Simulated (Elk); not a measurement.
**Collinear magnetic orders of EuCuAs with Elk**

A self-consistent run ends on one state, which hangs on the start. Several orders of EuCuAs are started in Elk and their energies compared.

Method: PBE with U = 6.00 eV on Eu f; all-electron APW+lo, Dirac cores, scalar-relativistic bands, in Elk 11.2.3 (patched build).

The experiments to compare with:

For EuCuAs, hexagonal BeZrSi-type (powder, zero field, 1.5 K), “Interplay between Magnetism and Topology: Large Topological Hall Effect in an Antiferromagnetic Topological Insulator, EuCuAs” (2023, pmc:10273232) gives, by powder neutron diffraction: moment (ordered moment per Eu2+ in the helical phase) 6.95 ± 0.02 μB [refined ordered moment in an incommensurate helical structure, not a collinear state].

### 1. Set-up

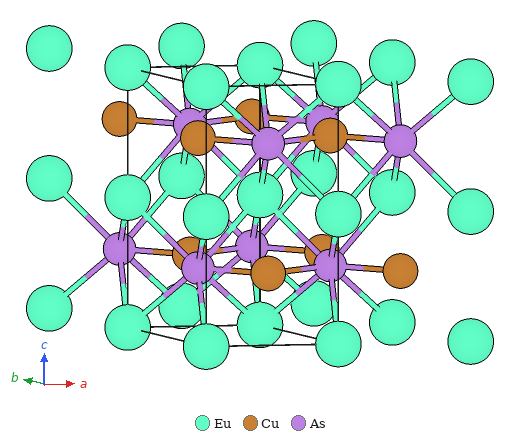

Start, viewed from a free direction; europium green, copper orange, arsenic purple. 2×2×1 cells are drawn. Bonds to atoms that aren't drawn are left out. Some periodic images of atoms are drawn too.

The cell comes from a database of computed structures and need not be the stable phase.

### 2. Order 1, typed as ferro ++

Parallel moments need no larger cell; this start tests for a ferromagnetic state only. A Hubbard term is added for the open shell, at a value in common use.

Moments are seeded by fields in the spheres (the last three columns under atoms), set against the wanted direction and reduced each loop.

Input file elk.in:

```
tasks
  0

xctype
  20

rgkmax
  7.0

nempty
  8

swidth
  0.001837

reducebf
  0.6

epsengy
  1e-05

maxscl
  100

lmaxi
  3

lmaxo
  10

lmaxapw
  10

spinpol
  .true.

sppath
  './'

avec
  7.93456808473 0.00000000000 0.00000000000
  -3.96728404237 6.87153752936 0.00000000000
  0.00000000000 0.00000000000 15.74897062513

atoms
  3
  'Eu.in'
  2
  0.0000000000 0.0000000000 0.5000000000   0.000000 0.000000 -0.500000
  0.0000000000 0.0000000000 0.0000000000   0.000000 0.000000 -0.500000
  'Cu.in'
  2
  0.6666666700 0.3333333300 0.2500000000   0.000000 0.000000 0.000000
  0.3333333300 0.6666666700 0.7500000000   0.000000 0.000000 0.000000
  'As.in'
  2
  0.3333333300 0.6666666700 0.2500000000   0.000000 0.000000 0.000000
  0.6666666700 0.3333333300 0.7500000000   0.000000 0.000000 0.000000

ngridk
  8 8 4

dft+u
  1 1
  1 3 0.220496 0.000000
```

Launch:

```bash
$ OMP_NUM_THREADS=4 elk
```

Numbers of over 12 decimals in the logs are rounded to 6 here.

Output:

```text
Warning(init1): few empty states an atom for a second variation :    8.000000000
 they are its basis, with spin, DFT+U, afieldc (12 by default), in Hartree-Fock and RDMFT; 30 and more for pressures
Warning(gndstate): core states of species 2 leak from the muffin-tin :   0.3355638537E-03
Warning(gndstate): core states of species 3 leak from the muffin-tin :   0.3246450478E-03

--- INFO.OUT ---
┌─────────────────────────┐
│ Elk code version 11.2.3 │
└─────────────────────────┘

All units are atomic (Hartree, Bohr, etc.)

┌─────────────────────────────────────────────────┐
│ Ground-state run starting from atomic densities │
└─────────────────────────────────────────────────┘

Lattice vectors :
   7.934568085       0.000000000       0.000000000
  -3.967284042       6.871537529       0.000000000
   0.000000000       0.000000000       15.74897063

Reciprocal lattice vectors :
  0.7918748998      0.4571891866      -0.000000000
   0.000000000      0.9143783732       0.000000000
   0.000000000      -0.000000000      0.3989584752

Unit cell volume      :    858.6761231
Brillouin zone volume :   0.2888751728

Muffin-tin inner radius fraction :   0.1000000000E-01

Nuclei treated as point charges

Species : 1 (Eu)
 parameters loaded from : Eu.in
 name : europium
 nuclear charge    :   -63.00000000
 electronic charge :    63.00000000
 atomic mass :    277013.4259
 muffin-tin radius :    2.800000000
 number of radial points in muffin-tin :   1393
 inner part over the whole radius :   0.9899008687E-02
 number on inner part of muffin-tin    :    997
 approximate nuclear radius :   0.9548609764E-04
 number of mesh points to nuclear radius :    510
 atomic positions (lattice), magnetic fields (Cartesian) :
  1 :   0.00000000  0.00000000  0.00000000    0.00000000  0.00000000 -0.50000000
  2 :   0.00000000  0.00000000  0.50000000    0.00000000  0.00000000 -0.50000000

Species : 2 (Cu)
 parameters loaded from : Cu.in
 name : copper
 nuclear charge    :   -29.00000000
 electronic charge :    29.00000000
 atomic mass :    115837.2717
 muffin-tin radius :    2.265512487
 number of radial points in muffin-tin :    993
 inner part over the whole radius :   0.9905210969E-02
 number on inner part of muffin-tin    :    700
 approximate nuclear radius :   0.7406004541E-04
 number of mesh points to nuclear radius :    337
 atomic positions (lattice), magnetic fields (Cartesian) :
  1 :  -0.33333333  0.33333333 -0.25000000    0.00000000  0.00000000  0.00000000
  2 :   0.33333333 -0.33333333  0.25000000    0.00000000  0.00000000  0.00000000

Species : 3 (As)
 parameters loaded from : As.in
 name : arsenic
 nuclear charge    :   -33.00000000
 electronic charge :    33.00000000
 atomic mass :    136573.7220
 muffin-tin radius :    2.265512487
 number of radial points in muffin-tin :    993
 inner part over the whole radius :   0.9872895949E-02
 number on inner part of muffin-tin    :    701
 approximate nuclear radius :   0.7712558785E-04
 number of mesh points to nuclear radius :    342
 atomic positions (lattice), magnetic fields (Cartesian) :
  1 :   0.33333333 -0.33333333 -0.25000000    0.00000000  0.00000000  0.00000000
  2 :  -0.33333333  0.33333333  0.25000000    0.00000000  0.00000000  0.00000000

Total number of atoms per unit cell :    6
Total muffin-tin volume :    378.7311239
 ratio of muffin-tin to unit cell volume :   0.4410639981

Spin treatment :
 spin-polarised
 global magnetic field (Cartesian) :    0.000000000       0.000000000       0.000000000
 collinear magnetisation in z-direction

Number of Bravais lattice symmetries :   24
Number of crystal symmetries         :   24
Crystal has inversion symmetry
Real symmetric eigensolver will be used

k-point grid :      8     8     4
k-point offset :    0.000000000       0.000000000       0.000000000
k-point set is reduced with full crystal symmetry group
Total number of k-points :       30

Muffin-tin radius times maximum |G+k| :    7.000000000
 using average radius
Maximum |G+k| for APW functions       :    2.864538052
Maximum (1/2)|G+k|²                   :    4.102789127
Maximum |G| for potential and density :    12.00000000
Constant for pseudocharge density :    8
 order of it for each species :   15  15  15
 order of it for pair densities of each species (exact exchange by exxq0 0: 19) :   13   8   8
Radial integration step length :    1

G-vector grid sizes :     32    32    63
Number of G-vectors :    25069

Maximum angular momentum used for
 APW functions            :   10
 outer part of muffin-tin :   10
 inner part of muffin-tin :    3

Total nuclear charge    :   -250.0000000
Total core charge       :    152.0000000
Total valence charge    :    98.00000000
Total excess charge     :    0.000000000
Total electronic charge :    250.0000000

Effective Wigner radius, rₛ :   0.9359807631

Number of empty states         :     48
Total number of valence states :    196
Total number of core states    :    152

Third-order local-orbitals added for an l without core states : T
Total number of local-orbitals :    152

Exchange-correlation functional :     20     0     0
 Perdew-Burke-Ernzerhof, Phys. Rev. Lett. 77, 3865 (1996)
 gradient requirement :    1
 generalised gradient approximation (GGA)

DFT+U calculation
 fully localised limit (FLL)
 see Phys. Rev. B 52, R5467 (1995)
 species : 1 (Eu), l = 3, U =   0.22049600, J =   0.00000000

Smearing type :    3
 Fermi-Dirac
Smearing width :   0.1837000000E-02
Effective electronic temperature (K) :    580.0787206

Mixing type :    3
 Broyden mixing, J. Phys. A: Math. Gen. 17, L317 (1984)

Kohn-Sham potential initialised from atomic data

┌──────────────────────────────┐
│ Self-consistent loop started │
└──────────────────────────────┘

┌─────────────────┐
│ Loop number : 1 │
└─────────────────┘

Energies :
 Fermi                       :     0.211339
 sum of occupied eigenvalues :     -17873.860188696
 electron kinetic            :      31514.137438330
 core electron kinetic       :      30489.791576762
 Coulomb                     :     -60265.816916442
 Coulomb potential           :     -48530.470818213
 nuclear-nuclear             :     -3058.6201043742
 electron-nuclear            :     -65950.168868119
 Hartree                     :      8742.9720560509
 Madelung                    :     -36000.581507336
 xc potential                :     -856.73715214082
 xc effective B-field        :    -0.703501
 external B-field            :      0.000000
 exchange                    :     -770.80473011339
 correlation                 :     -13.154625702267
 DFT+U                       :     0.846736
 electron entropic           :    -0.97981785597398E-02
 total energy                :     -29534.801896085
[...]
nuclear-nuclear             :     -3058.6201043742
 electron-nuclear            :     -66103.026871765
 Hartree                     :      8856.6243205662
 Madelung                    :     -36076.960275366
 xc potential                :     -969.67607184756
 xc effective B-field        :     -1.095070
 external B-field            :      0.000000
 exchange                    :     -773.97973104650
 correlation                 :     -13.162010463203
 DFT+U                       :      1.339188
 electron entropic           :    -0.20710716963051E-02
 total energy                :     -29540.004568403
 (external B-field energy excluded from total)

Density of states at Fermi energy :    190.3721560
 (states/Hartree/unit cell)

Estimated indirect band gap :   0.8509057994E-04
 from k-point 20 to k-point 21
Estimated direct band gap   :   0.2067276958E-03
 at k-point 20

Charges :
 core                        :    152.0000000
 valence                     :    98.00000000
 interstitial                :    10.81780173
 muffin-tins (core leakage)
  species : 1 (Eu)
   atom 1                    :    61.01817632     (  0.1910159230E-04)
   atom 2                    :    61.01817632     (  0.1910159230E-04)
  species : 2 (Cu)
   atom 1                    :    27.15182142     (  0.3700927403E-03)
   atom 2                    :    27.15182142     (  0.3700927403E-03)
  species : 3 (As)
   atom 1                    :    31.42110140     (  0.3293773302E-03)
   atom 2                    :    31.42110140     (  0.3293773302E-03)
 total in muffin-tins        :    239.1821983
 total calculated charge     :    249.9985607
 total charge                :    250.0000000
 error                       :   0.1439251334E-02

Moments :
 interstitial                :   0.5606377813
 muffin-tins
  species : 1 (Eu)
   atom 1                    :    6.581497908
   atom 2                    :    6.581497908
  species : 2 (Cu)
   atom 1                    :  -0.8824859066E-02
   atom 2                    :  -0.8824859066E-02
  species : 3 (As)
   atom 1                    :  -0.1764681531E-01
   atom 2                    :  -0.1764681531E-01
 total in muffin-tins        :    13.11005247
 total moment                :    13.67069025

RMS change in Kohn-Sham potential (target) :    2.381784579     (  0.1000000000E-05)
Absolute change in total energy (target)   :    5.202672319     (  0.1000000000E-04)

[... loops 3 to 27 left out ...]

┌──────────────────┐
│ Loop number : 28 │
└──────────────────┘

Energies :
 Fermi                       :     0.256051
 sum of occupied eigenvalues :     -17854.754382081
 electron kinetic            :      31590.431860328
 core electron kinetic       :      30488.806767075
 Coulomb                     :     -60338.669791527
 Coulomb potential           :     -48413.889948202
 nuclear-nuclear             :     -3058.6201043742
 electron-nuclear            :     -66212.608976418
 Hartree                     :      8932.5592892655
 Madelung                    :     -36131.724817426
 xc potential                :     -1030.0728891542
 xc effective B-field        :     -1.223405
 external B-field            :      0.000000
 exchange                    :     -777.38947823959
 correlation                 :     -13.178468234162
 DFT+U                       :      1.486450
 electron entropic           :    -0.14662627364937E-03
 total energy                :     -29537.319574155
 (external B-field energy excluded from total)

Density of states at Fermi energy :    10.45606618
 (states/Hartree/unit cell)

Estimated indirect band gap :   0.7798022247E-02
 from k-point 15 to k-point 5
Estimated direct band gap   :   0.1017676430E-01
 at k-point 15

Charges :
 core                        :    152.0000000
 valence                     :    98.00000000
 interstitial                :    9.278803106
 muffin-tins (core leakage)
  species : 1 (Eu)
   atom 1                    :    61.19200082     (  0.1895465271E-04)
   atom 2                    :    61.19200082     (  0.1895465271E-04)
  species : 2 (Cu)
   atom 1                    :    27.96880340     (  0.3355638340E-03)
   atom 2                    :    27.96880340     (  0.3355638340E-03)
  species : 3 (As)
   atom 1                    :    31.19979423     (  0.3246450453E-03)
   atom 2                    :    31.19979423     (  0.3246450453E-03)
 total in muffin-tins        :    240.7211969
 total calculated charge     :    249.9986392
 total charge                :    250.0000000
 error                       :   0.1360810843E-02

Moments :
 interstitial                :   0.3217369935
 muffin-tins
  species : 1 (Eu)
   atom 1                    :    6.948207462
   atom 2                    :    6.948207462
  species : 2 (Cu)
   atom 1                    :  -0.2823283733E-01
   atom 2                    :  -0.2823283733E-01
  species : 3 (As)
   atom 1                    :  -0.5755146784E-01
   atom 2                    :  -0.5755146784E-01
 total in muffin-tins        :    13.72484631
 total moment                :    14.04658331

RMS change in Kohn-Sham potential (target) :   0.1560502000E-06 (  0.1000000000E-05)
Absolute change in total energy (target)   :   0.1921733201E-05 (  0.1000000000E-04)

Convergence targets achieved

┌──────────────────┐
│ Loop number : 29 │
└──────────────────┘

Energies :
 Fermi                       :     0.256051
 sum of occupied eigenvalues :     -17854.754363427
 electron kinetic            :      31590.431860762
 core electron kinetic       :      30488.806775762
 Coulomb                     :     -60338.669775630
 Coulomb potential           :     -48413.889948766
 nuclear-nuclear             :     -3058.6201043742
 electron-nuclear            :     -66212.608944444
 Hartree                     :      8932.5592731887
 Madelung                    :     -36131.724801247
 xc potential                :     -1030.0728703928
 xc effective B-field        :     -1.223405
 external B-field            :      0.000000
 exchange                    :     -777.38947749034
 correlation                 :     -13.178468245675
 DFT+U                       :      1.486450
 electron entropic           :    -0.14662414506525E-03
 total energy                :     -29537.319557007
 (external B-field energy excluded from total)

Density of states at Fermi energy :    10.45589444
 (states/Hartree/unit cell)

Estimated indirect band gap :   0.7797757928E-02
 from k-point 15 to k-point 5
Estimated direct band gap   :   0.1017654987E-01
 at k-point 15

Charges :
 core                        :    152.0000000
 valence                     :    98.00000000
 interstitial                :    9.278803174
 muffin-tins (core leakage)
  species : 1 (Eu)
   atom 1                    :    61.19200069     (  0.1895465441E-04)
   atom 2                    :    61.19200069     (  0.1895465441E-04)
  species : 2 (Cu)
   atom 1                    :    27.96880347     (  0.3355638537E-03)
   atom 2                    :    27.96880347     (  0.3355638537E-03)
  species : 3 (As)
   atom 1                    :    31.19979425     (  0.3246450478E-03)
   atom 2                    :    31.19979425     (  0.3246450478E-03)
 total in muffin-tins        :    240.7211968
 total calculated charge     :    249.9986392
 total charge                :    250.0000000
 error                       :   0.1360810888E-02

Moments :
 interstitial                :   0.3217301177
 muffin-tins
  species : 1 (Eu)
   atom 1                    :    6.948206533
   atom 2                    :    6.948206533
  species : 2 (Cu)
   atom 1                    :  -0.2823160090E-01
   atom 2                    :  -0.2823160090E-01
  species : 3 (As)
   atom 1                    :  -0.5754851396E-01
   atom 2                    :  -0.5754851396E-01
 total in muffin-tins        :    13.72485284
 total moment                :    14.04658295

┌──────────────────────────────┐
│ Self-consistent loop stopped │
└──────────────────────────────┘

Warning : core states of species 2 leak from the muffin-tin :   0.3355638537E-03

Warning : core states of species 3 leak from the muffin-tin :   0.3246450478E-03

Wrote STATE.OUT
```

Elapsed: 33 min, on 4 threads of Arm Neoverse V1, shared host; peak memory 1.2 GiB; 2 h of CPU time.

Spin moment in the muffin-tin sphere by atom:

| atom | spin moment in the muffin-tin sphere (μB) |
| --- | --- |
| Eu1 | 6.95 |
| Eu2 | 6.95 |
| Cu3 | -0.03 |
| Cu4 | -0.03 |
| As5 | -0.06 |
| As6 | -0.06 |

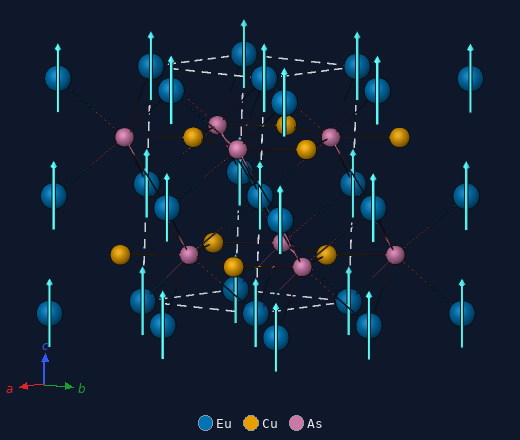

Spin moment in the muffin-tin sphere as arrows, the longest 6.95 μB. Up and down stand for the sign. Arrows give size and sign along the axis of quantisation, drawn up and down the page. Bonds to atoms that aren't drawn are left out. 2×2×1 cells are drawn. Some periodic images of atoms are drawn too.

This step gave:

```
density of states at the Fermi level : 0.3842 states/eV/cell
moment between the spheres           : 0.3217 μB
magnetization                        : 14.05 μB
final state                          : ferromagnetic
```

After 29 cycles the largest moment stands at 6.95 μB.

[end of part 1 of 2]

[Logs and program files are shortened in this print: banners, set-up blocks, solver, clock and traceback lines can be left out without a mark of their own.]

[Logs are printed without paths, hosts, clocks, repeated set-up lines and the standing remarks that a program may print on its own settings, such as how far it seeks lower states.]

[Hosts, paths, dates, database ids (printed as entryN), source tags and the programs' standing remarks are cut or masked in the printed files.]

[Where a cell is said to come from a database of computed structures, the database is the Materials Project.]
